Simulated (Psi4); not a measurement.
**PH3 (phosphine): a chain of runs**

We compute a structure relaxation (BP86-D3(BJ)/6-31G), then vibrational wavenumbers of PH3 (phosphine). The job is set up through an ASE script.

The calculation is run with Psi4 1.11.

**Experimental background.**

From NIST CCCBDB, for the gas: dipole moment 0.58 D.

The results are compared with them further down.

## Step 1: The system as given

PH3: 4 atoms, total charge 0, spin state singlet. SMILES: `P`. All atoms were displaced at random from a relaxed shape. The run starts from this shape.

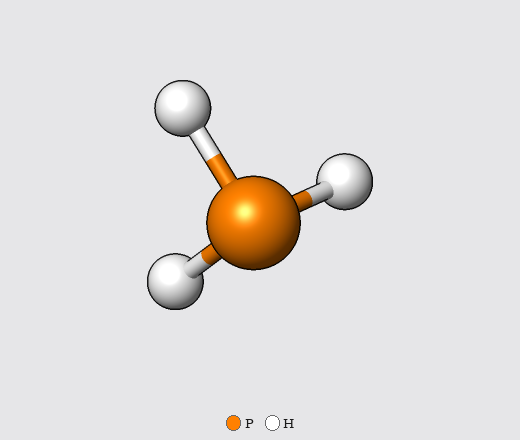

The structure, seen from a chosen angle (phosphorus orange, hydrogen white).

## Step 2: A structure relaxation at BP86-D3(BJ)/6-31G (density fitting) (run 1)

Contents of h3p.xyz:

```xyz
4
H3P
P      0.350216    -0.332725    -0.382979
H      0.646121    -0.035533     0.974234
H     -0.978340    -0.703552    -0.052428
H     -0.007594     1.012571    -0.683067
```

Contents of run.py:

```python
import numpy as np
from ase.calculators.psi4 import Psi4
from ase.io import read
from ase.optimize import LBFGS

mol = read('h3p.xyz')
calc = Psi4(atoms=mol, method='bp86-d3(bj)', basis='6-31G', memory='1600MB', num_threads=1, charge=0, multiplicity=1, label='calc')
mol.calc = calc

opt = LBFGS(mol)
done = opt.run(fmax=0.05, steps=40)
print('converged:', done)
for s, p in zip(mol.symbols, mol.positions):
    print(f'{s:2s} {p[0]:12.6f} {p[1]:12.6f} {p[2]:12.6f}')
```

Launch:

```sh
$ python run.py
```

calc.dat:

```text
[...]
  Running in c1 symmetry.
[...]
  Nuclear repulsion =   16.997338010024972
[...]
  Multiplicity = 1
[...]
  Nalpha       = 9
  Nbeta        = 9
[...]
    Number of basis functions: 19
[...]
   @DF-RKS iter   1:  -343.07654227325600   -1.92242e-01   1.26383e-02 DIIS/ADIIS
[...]
   @DF-RKS iter   8:  -343.12431614092480   -3.65503e-11   1.95322e-09 DIIS
[...]
    Orbital Energies [Eh]
    ---------------------
    Doubly Occupied:
       1A    -76.365121     2A     -6.329056     3A     -4.545839
       4A     -4.545830     5A     -4.540107     6A     -0.604237
       7A     -0.354713     8A     -0.354387     9A     -0.240000
[...]
  @DF-RKS Final Energy:  -343.12431614092480
   => Energetics <=
    Nuclear Repulsion Energy =             16.9973380100249720
    One-Electron Energy =                -507.2032984786498560
    Two-Electron Energy =                 171.4015625066564610
    DFT Exchange-Correlation Energy =     -24.3178732187831592
    Empirical Dispersion Energy =          -0.0020449601732046
    VV10 Nonlocal Energy =                  0.0000000000000000
    Total Energy =                       -343.1243161409248046
[...]
 Multipole Moments:
 ------------------------------------------------------------------------------------
     Multipole            Electronic (a.u.)      Nuclear  (a.u.)        Total (a.u.)
 ------------------------------------------------------------------------------------
 L = 1.  Multiply by 2.5417464519 to convert [e a0] to [Debye]
 Dipole X            :          0.9238728           -1.2481751           -0.3243022
 Dipole Y            :         -0.8519536            1.1515719            0.2996184
 Dipole Z            :         -0.9100262            1.2287590            0.3187328
 Magnitude           :                                                    0.5445491
[...]
  -Total Gradient:
     Atom            X                  Y                   Z
    ------   -----------------  -----------------  -----------------
       1        0.000264196690    -0.000256391011    -0.000282777270
       2        0.000004225494    -0.000053301448     0.000327596936
       3       -0.000237441126    -0.000178087896     0.000183930708
       4       -0.000032443646     0.000489602308    -0.000232404443
[...]
```

On the terminal:

```text
Step     Time          Energy          fmax
LBFGS:    0 hh:mm:ss    -9336.831744        1.115660
LBFGS:    1 hh:mm:ss    -9336.868092        0.492773
LBFGS:    2 hh:mm:ss    -9336.881400        0.182810
LBFGS:    3 hh:mm:ss    -9336.883056        0.198843
LBFGS:    4 hh:mm:ss    -9336.886394        0.217094
LBFGS:    5 hh:mm:ss    -9336.887808        0.123202
LBFGS:    6 hh:mm:ss    -9336.888221        0.027919
converged: True
P      0.356648    -0.341458    -0.384590
H      0.682636    -0.030705     1.009377
H     -1.019910    -0.728728    -0.066591
H     -0.008952     1.041626    -0.702414
```

Wall time 7.2 s (1 thread of AMD EPYC 9R45 (Zen 5), shared host); peak memory 0.33 GiB.

Steps, from the record of the run:

```csv
step,energy from the first frame kept (eV),largest force (eV/Å)
0,0.0000,1.1157
1,-0.0363,0.4928
2,-0.0497,0.1828
3,-0.0513,0.1988
4,-0.0547,0.2171
5,-0.0561,0.1232
6,-0.0565,0.0279
```

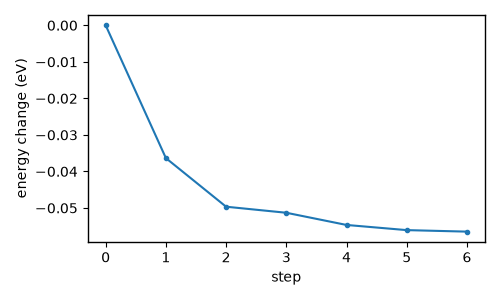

Energy along the run.

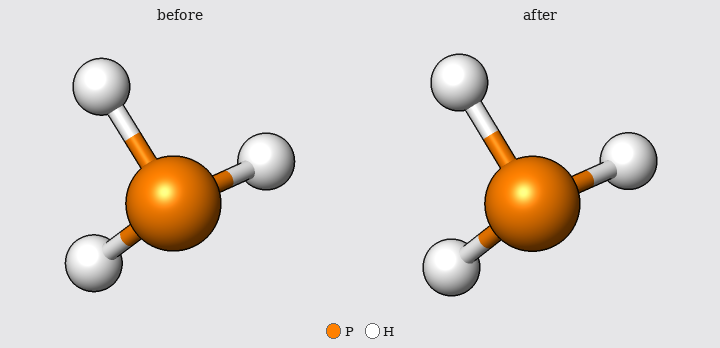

Before and after, at one scale.

After the run. Bond lengths: P1–H2 1.465 Å, P1–H3 1.465 Å, P1–H4 1.465 Å. Angles: H2–P1–H3 93.4°, H2–P1–H4 93.5°, H3–P1–H4 93.6°.

## Step 3: The harmonic vibrations at BP86-D3(BJ)/6-31G (density fitting) (run 2)

Contents of run_ase.py:

```python
import numpy as np
from ase.calculators.psi4 import Psi4
from ase import Atoms
from ase.vibrations import Vibrations

atoms = Atoms(['P', 'H', 'H', 'H'], positions=[
    [0.350978, -0.333760, -0.383171],
    [0.676965, -0.023007, 1.010797],
    [-1.025580, -0.721030, -0.065171],
    [-0.014623, 1.049325, -0.700995],
])
calc = Psi4(atoms=atoms, method='bp86-d3bj', basis='6-31G', memory='1600MB', num_threads=1, charge=0, multiplicity=1, label='calc', reference='rks')
atoms.calc = calc

vib = Vibrations(atoms, delta=0.005)
vib.run()
vib.summary()
```

Launch:

```sh
$ python run_ase.py
```

calc.dat:

```text
[...]
  Running in c1 symmetry.
[...]
  Nuclear repulsion =   17.001954291552959
[...]
  Multiplicity = 1
[...]
  Nalpha       = 9
  Nbeta        = 9
[...]
    Number of basis functions: 19
[...]
   @DF-RKS iter   1:  -343.07655799370980   -1.91895e-01   1.26368e-02 DIIS/ADIIS
[...]
   @DF-RKS iter   8:  -343.12431704937518   -3.33102e-11   1.89925e-09 DIIS
[...]
    Orbital Energies [Eh]
    ---------------------
    Doubly Occupied:
       1A    -76.365066     2A     -6.329023     3A     -4.545799
       4A     -4.545792     5A     -4.540081     6A     -0.604359
       7A     -0.354671     8A     -0.354310     9A     -0.240159
[...]
  @DF-RKS Final Energy:  -343.12431704937518
   => Energetics <=
    Nuclear Repulsion Energy =             17.0019542915529591
    One-Electron Energy =                -507.2123849140170364
    Two-Electron Energy =                 171.4063302753260416
    DFT Exchange-Correlation Energy =     -24.3181716633169458
    Empirical Dispersion Energy =          -0.0020450389201829
    VV10 Nonlocal Energy =                  0.0000000000000000
    Total Energy =                       -343.1243170493751791
[...]
 Multipole Moments:
 ------------------------------------------------------------------------------------
     Multipole            Electronic (a.u.)      Nuclear  (a.u.)        Total (a.u.)
 ------------------------------------------------------------------------------------
 L = 1.  Multiply by 2.5417464519 to convert [e a0] to [Debye]
 Dipole X            :          0.9238832           -1.2481750           -0.3242918
 Dipole Y            :         -0.8525392            1.1515730            0.2990338
 Dipole Z            :         -0.9143285            1.2331670            0.3188385
 Magnitude           :                                                    0.5442834
[...]
  -Total Gradient:
     Atom            X                  Y                   Z
    ------   -----------------  -----------------  -----------------
       1        0.000200019392    -0.000132370955    -0.000472983206
       2       -0.000039278216     0.000130765573     0.000259818859
       3       -0.000233584091    -0.000141598313     0.000159811235
       4        0.000075382425     0.000144547068     0.000052176316
[...]
```

Standard output:

```text
---------------------
  #    meV     cm^-1
---------------------
  0    3.3i     26.8i
  1    0.1i      0.8i
  2    1.7      14.1
  3    5.6      45.4
  4    7.3      59.0
  5    8.8      70.8
  6  121.1     977.0
  7  136.2    1098.3
  8  137.7    1110.9
  9  270.1    2178.7
 10  275.4    2221.1
 11  275.6    2223.2
---------------------
Zero-point energy: 0.620 eV
```

Run time: 19 s. Hardware: 1 thread of AMD EPYC 9R45 (Zen 5), shared host; peak memory 0.54 GiB.

## Step 4: Outcome

| quantity | value |
| --- | --- |
| run 1, BP86-D3(BJ)/6-31G: total energy at the end | -343.12432 Eh |
| run 1, BP86-D3(BJ)/6-31G: dipole moment | 1.38 D |
| run 1, BP86-D3(BJ)/6-31G: HOMO energy | -6.53 eV |
| run 1, BP86-D3(BJ)/6-31G: LUMO energy | 0.10 eV |
| run 1, BP86-D3(BJ)/6-31G: HOMO–LUMO gap | 6.63 eV |
| run 1, BP86-D3(BJ)/6-31G: dispersion energy | -5.37 kJ/mol |

In words: The optimisation (run 1, BP86-D3(BJ)/6-31G) took 6 steps and changed the energy by -0.056 eV. Experiment gives 0.58 D for the dipole moment (NIST CCCBDB), so the computed value is 0.80 D (139 %) too high.
